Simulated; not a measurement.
# X-ray emission from the valence band of MoS₂

MoS₂ in the trigonal space group R3̄m, with a = 3.171 Å and c = 18.345 Å. Computed with LDA (a plane-wave cutoff of 420 eV and 10 × 10 × 10 k-points); the density of states was taken on 14 × 14 × 14 k-points. Each emission line was made from the density of states around the emitting atom, broadened by 0.5 eV (Gaussian, full width), by the core hole's lifetime and by 0.03 eV more for each eV of depth, for the lifetime of the hole that is left in the band, without transition matrix elements; energies count from the Fermi level, not from the core level.

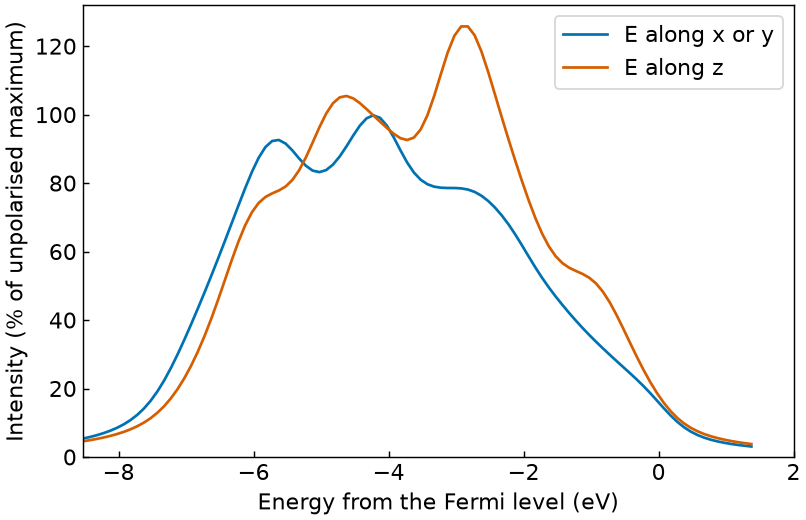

Peaks of over 60 % of a curve's maximum lie at −5.6 and −4.2 eV with E along x or y; −4.6 and −2.8 eV with E along z. The S K-beta line shows p states of S, and light polarised along an axis picks the p orbitals that point along it. The difference between the curves is the anisotropy of these orbitals in the crystal.

MoS₂ normally takes another structure (P6₃/mmc).

Cost of the run (SCF, fields at the nuclei and DOS, LDA, MoS2, 3 atoms, k-mesh 10×10×10, cutoff 420 eV, dense mesh 14×14×14): 6.9 s of wall time on 4 threads of Arm Neoverse V1, shared host.
